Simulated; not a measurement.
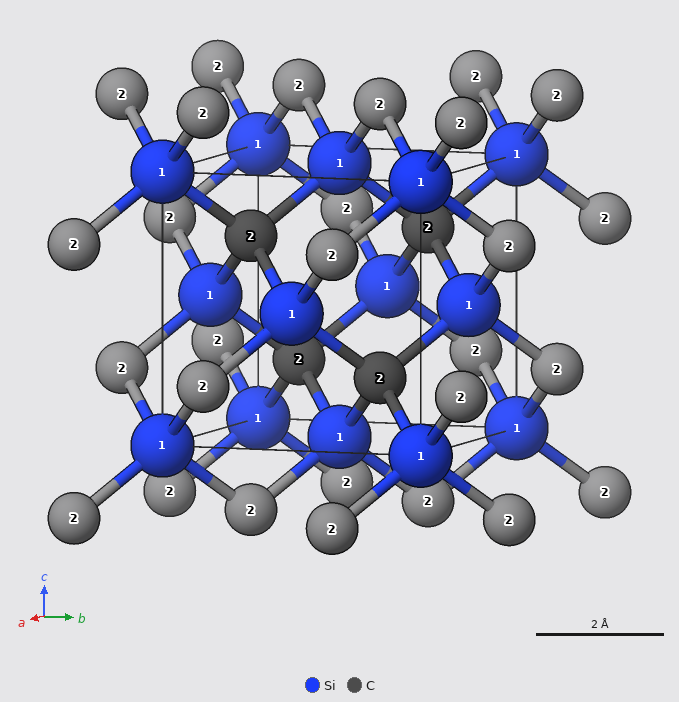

*The structure as given in the input (ball-and-stick view of the cell 4 times as large as that of the calculation, set on its symmetry axes, seen slightly off an axis; neighbours outside the cell are drawn fainter; atoms are numbered from 1 in the order of the input).*

Near neighbours in the crystal (not all of them lie inside the picture): Si has 4 C at 1.88 Å; C has 4 Si at 1.88 Å.

# Single-point calculation, with input and output: SiC

The run: single-point calculation of SiC (F-43m, 2 atoms in the cell). Method and program: DFT, PBE, plane waves, PAW, no spin polarisation.

The structure derives from an entry of the Crystallography Open Database. Figures and captions count atoms from 1; the log counts them from 0 in places.

**The input**
```yaml
crystal:
  lattice:
    - [0.0, 2.1739983056, 2.1739983056]
    - [2.1739983056, 0.0, 2.1739983056]
    - [2.1739983056, 2.1739983056, 0.0]
  atoms:
    - { symbol: Si, position: [0.0, 0.0, 0.0] }
    - { symbol: C, position: [0.75, 0.75, 0.75] }
  symmetry: { detect: false }
basis:
  ecutwfc: 420
  ecutrho_ratio: 4
kpoints:
  mp_grid: { grid: [14, 14, 14] }
hamiltonian:
  xc: pbe
scf:
  occupations: { method: gaussian, width: 0.05 }
output:
  forces: true
  stress: true
  write_density: true
  write_potential: true
  elf: true
  volumetric_format: npy
```

Machine: 4 threads of Intel Xeon @ 2.50GHz (Skylake/Cascade Lake), 64 GiB of memory available, shared host.

Launch command:
```bash
dft run input.yaml --threads 4 --pin off --max-ram 9216MiB --backend cpu --events-out ev --progress --plain --runs-dir out
```

**What the program printed**
```
Engine: dft, x86_64-unknown-linux-gnu
Pseudopotentials: kind: paw
Pseudopotential: Si, paw, valence charge 4, recommended cutoff 420 eV (normal), Si.paw
Pseudopotential: C, paw, valence charge 4, recommended cutoff 420 eV (normal), C.paw
Functional definition: PBE
  parameter kappa = 0.804
  parameter beta = 0.06672455060314922
  exchange = pbe_x(kappa = kappa, mu = beta*pi^2/3)
  correlation = pbe_c(beta = beta)
Crystal: 2 atoms, lattice volume = 20.550 Å³
Basis set: ecut = 420 eV, 411 PW (Γ), exchange–correlation on 48×48×48 points (8 copies of the dense FFT grid, shifted against one another)
Bands: 8, of which v1, the nominal top of the filled ones, is band 4 counted from 1 (3 counted from 0)
Symmetry: 1 space group operations
k-points: 1376 of 2744 (time reversal used)
Non-local potential: Si, projectors of the file, l = 0: 2, l = 1: 2, l = 2: 2
Non-local potential: C, projectors of the file, l = 0: 2, l = 1: 2, l = 2: 1
PAW form: soft (Blöchl's): semilocal exchange-correlation on the pseudo side does not see the compensation charge
PAW one-centre angular grid: Si, 110 points (default); XC on 64 Gauss nodes
PAW one-centre angular grid: C, 110 points (default); XC on 64 Gauss nodes
Initial density: superposition of atomic densities (neutral atoms: chi_scale 0, normalization atom), corrected by the library's trained network
Initial wavefunctions: pseudopotential atomic-orbital guess
Functional: x = pbe(κ = 0.804, μ = 0.2195149727645171), c = pbe(β = 0.06672455060314922)
SCF iter   1: F=—  HF=-887.153553 eV  |F-HF|=—  |Δ(HF+E_count)|=         —  Δρ=2.21e-3  dr2=1.01e-3  ethr=1.77e-3  ⟨swp⟩=5.5  Hψ=90245  notcnv=0
preconditioner: auto → none  [insulator: Δε(μ)=1.331 eV  Ē_g=14.103 eV  σ=0.050 eV  W_gap=1.00  n_scr=0 (ndim 8)  ℏωp=23.2 eV  f_vac=0.000  D(μ)=0.00/eV (n_scr^D=0)  ε∞_Penn≈3.7]
SCF iter   2: F=—  HF=-887.153512 eV  |F-HF|=—  |Δ(HF+E_count)|=   4.06e-5  Δρ=8.27e-4  dr2=8.53e-5  ethr=1.27e-5  ⟨swp⟩=2.0  Hψ=26050  notcnv=0
SCF iter   3: F=—  HF=-887.153526 eV  |F-HF|=—  |Δ(HF+E_count)|=   1.33e-5  Δρ=3.60e-4  dr2=6.51e-6  ethr=1.07e-6  ⟨swp⟩=2.7  Hψ=16381  notcnv=0
SCF iter   4: F=—  HF=-887.153552 eV  |F-HF|=—  |Δ(HF+E_count)|=   2.60e-5  Δρ=4.06e-5  dr2=3.00e-7  ethr=8.13e-8  ⟨swp⟩=2.0  Hψ=16209  notcnv=0
iter 5 did not close the SCF: its close was put off for the readings that it lacked (scf_convergence_deferred on its scf_iter line)
SCF iter   5: F=-887.153552 eV  HF=-887.153552 eV  |F-HF|=8.00e-10  |Δ(HF+E_count)|=   1.25e-7  Δρ=3.13e-6  dr2=1.38e-9  ethr=3.76e-9  ⟨swp⟩=2.1  Hψ=16039  notcnv=0
SCF iter   6: F=-887.153552 eV  HF=-887.153552 eV  |F-HF|=4.20e-11  |Δ(HF+E_count)|=   1.33e-9  Δρ=4.59e-7  dr2=2.70e-11  ethr=1.73e-11  ⟨swp⟩=4.6  Hψ=49902  notcnv=0
SCF 1 converged in 6 iterations: F = -887.153552 eV  dr2 = 2.70e-11
  greatest PAW one-centre occupation: 0.646 electrons in one spin orbital (limit 2), on the C atom at site 1 (counted from 0), in its partial waves of l = 0
```

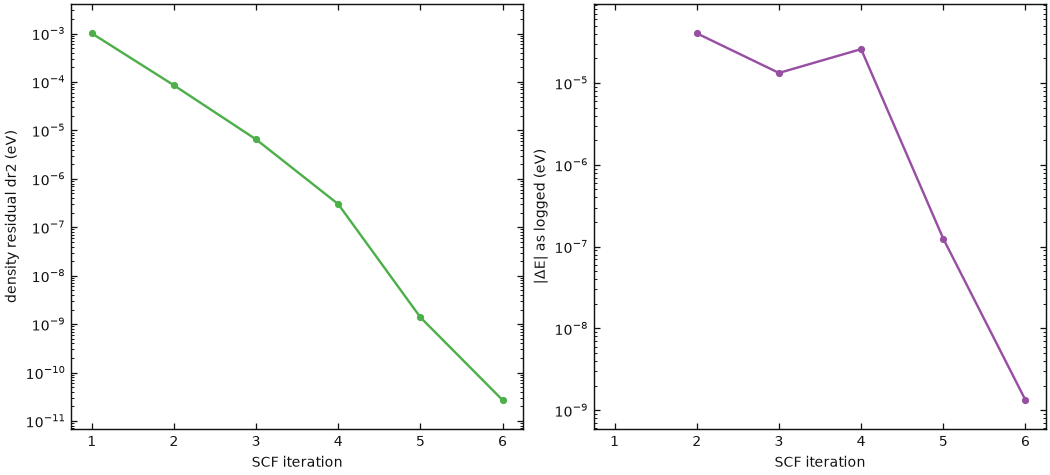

*Convergence of the self-consistent field: density residual dr2 and size of the energy change against the SCF iteration.*

The residual falls at every step.

```
SCF converged after 6 iterations
Free energy (F): -887.153552 eV
Harris-Foulkes:  -887.153552 eV  (|F-HF|=4.20e-11)
Internal energy: -887.153552 eV  (E = F + TS)
E sigma→0 (E₀):  -887.153552 eV
Fermi energy:    10.243104 eV
--- Per-component energies (eV) ---
  E_band       = 29.246285
  E_kinetic    = 136.097576
  E_local      = -103.987640  (includes V_loc(G=0)·N_el)
  E_nonlocal   = 51.937777
  E_hartree    = 31.988840
  E_xc         = -105.627036
  E_vxc        = -109.530923  (∫ρ·V_xc dr)
  E_paw        = -612.124104  (= ΣΔE_a)
  E_vpaw       = -9.248170  (= ΣTr[D̂ρ^β])
  E_aug_tail   = 0.000014  (compensation charges beyond the density's cutoff)
  E_ewald      = -285.438979
  E_smearing   = -0.000000  (= −TS)
  E_closure    = 0.000000  (closes the sum)
  Σ components = -887.153552   (vs F -887.153552, Δ=0.00e0)
--- Forces (eV/Å), atoms counted from 1 ---
  atom   1  Si     0.00000007     0.00000002     0.00000002
  atom   2  C     -0.00000031    -0.00000007    -0.00000009
  max |Σ_I F_I| component: 2.39e-7 eV/Å
--- Stress (GPa, compression-positive) ---
        4.843591       0.000000       0.000000
        0.000000       4.843591       0.000001
        0.000000       0.000001       4.843590
  P = ⅓ Tr σ = 4.8436 GPa (48.436 kbar)
--- Band table (eV; the first three rows and the last of 1376) ---
  k-point 0: bands = ["-5.8916", "9.5664", "9.5664", "9.5664", "15.8606", "16.9242", "16.9242", "16.9242"]
  k-point 1: bands = ["-5.7912", "9.0193", "9.4957", "9.4957", "16.0653", "17.0184", "17.0568", "17.0568"]
  k-point 2: bands = ["-5.4921", "7.7110", "9.3122", "9.3122", "16.0484", "17.3523", "17.3523", "17.6692"]
  k-point 1375: bands = ["-2.2993", "0.9936", "8.5121", "8.5121", "15.0576", "16.8235", "16.8235", "19.6482"]
```

**File rho_z.tsv**
```
# z_ang	rho[e/angstrom^3]
# format = dft-planar-average/11
# lattice	0.000000000	2.173998306	2.173998306
# lattice	2.173998306	0.000000000	2.173998306
# lattice	2.173998306	2.173998306	0.000000000
# sites	2
# site	14	0.000000000	0.000000000	0.000000000
# site	6	3.260997458	3.260997458	3.260997458
0.000000	4.152501e-1
0.128104	3.530004e-1
0.256208	3.012522e-1
0.384312	2.626244e-1
0.512416	2.369337e-1
0.640520	2.220479e-1
0.768624	2.151249e-1
0.896729	2.139887e-1
1.024833	2.180275e-1
1.152937	2.281960e-1
1.281041	2.463382e-1
1.409145	2.742135e-1
1.537249	3.125735e-1
1.665353	3.605250e-1
1.793457	4.152167e-1
1.921561	4.722214e-1
2.049665	5.268191e-1
2.177769	5.748135e-1
2.305873	6.115287e-1
2.433977	6.307427e-1
2.562082	6.264843e-1
2.690186	5.968750e-1
2.818290	5.460293e-1
2.946394	4.823299e-1
```

**File v_z.tsv**
```
# z_ang	v_es[eV]	v_tot[eV]
# format = dft-planar-average/11
# xc	pbe
# density_cutoff_ev	1680
# datasets	Si=:simpson_from_first_knot:soft	C=:simpson_from_first_knot:soft
# lattice	0.000000000	2.173998306	2.173998306
# lattice	2.173998306	0.000000000	2.173998306
# lattice	2.173998306	2.173998306	0.000000000
# sites	2
# site	14	0.000000000	0.000000000	0.000000000
# site	6	3.260997458	3.260997458	3.260997458
0.000000	-4.308494e0	-1.739236e1
0.128104	-3.376443e0	-1.590646e1
0.256208	-2.171359e0	-1.403839e1
0.384312	-5.891877e-1	-1.172678e1
0.512416	1.327497e0	-9.065209e0
0.640520	3.470295e0	-6.311748e0
0.768624	5.649009e0	-3.777699e0
0.896729	7.597698e0	-1.657491e0
1.024833	9.061478e0	-1.091603e-1
1.152937	9.979511e0	7.831746e-1
1.281041	1.043100e1	1.077802e0
1.409145	1.040157e1	7.726498e-1
1.537249	9.745812e0	-2.872525e-1
1.665353	8.341010e0	-2.195897e0
1.793457	6.313358e0	-4.766440e0
1.921561	3.951580e0	-7.675516e0
2.049665	1.488316e0	-1.064119e1
2.177769	-9.521565e-1	-1.349863e1
2.305873	-3.130752e0	-1.604603e1
2.433977	-4.748443e0	-1.802268e1
2.562082	-5.675667e0	-1.925190e1
2.690186	-5.964181e0	-1.969893e1
2.818290	-5.727770e0	-1.942887e1
2.946394	-5.114655e0	-1.859423e1
```

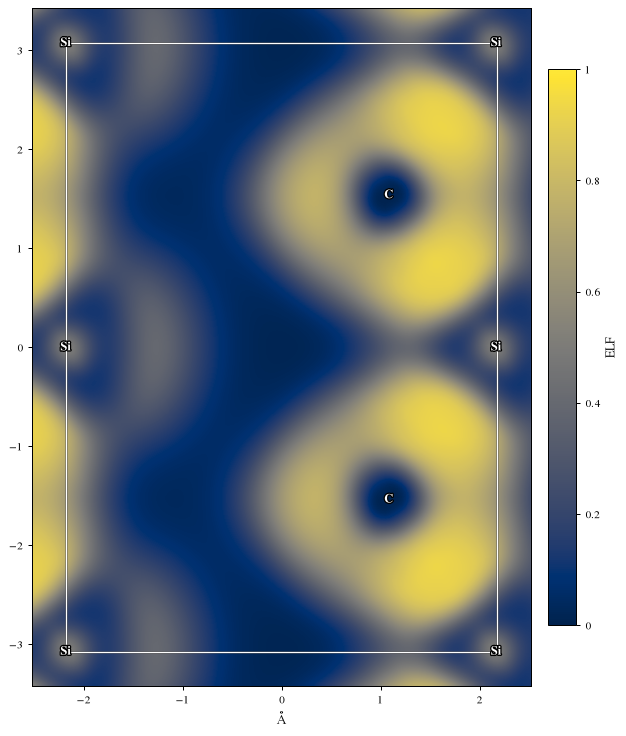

*Electron localisation function on the (011) plane of the conventional cell.*

Si–C (1.88 Å): the ELF peaks at about 0.95 between the atoms, which marks a shared electron pair. Core electrons are frozen (PAW), so the fields are smoothed inside the atomic spheres.

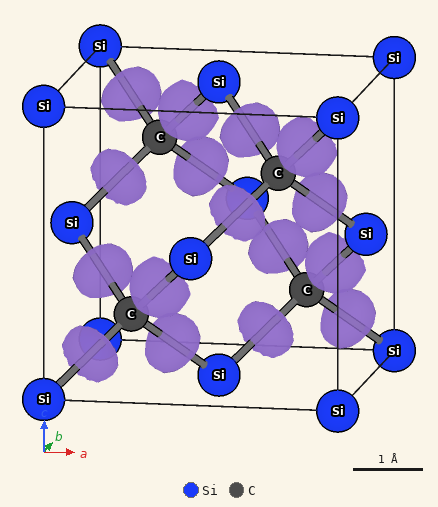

*Isosurface of the ELF at 0.85 (purple), seen slightly off an axis. Core shells and regions of very low density are left out. Sticks mark near contacts. The outline is the cell set on symmetry axes.*

**Key numbers**

```json
{"quantity": "outcome", "value": "converged"}
{"quantity": "space group (tolerance 0.01 Å)", "value": "F-43m (216)"}
{"quantity": "electrons treated", "value": "8"}
{"quantity": "free energy", "value": "−887.1536 eV"}
{"quantity": "Fermi energy", "value": "10.243 eV"}
{"quantity": "gap on the k-point mesh", "value": "1.35 eV"}
{"quantity": "pressure", "value": "4.84 GPa"}
{"quantity": "largest force (length of the vector)", "value": "under 0.001 eV/Å"}
{"quantity": "wall time", "value": "10 s (CPU time 37 s)"}
{"quantity": "peak memory", "value": "0.71 GiB"}
```

Settings chosen away from the usual ones: crystal.symmetry = {"detect": false}.
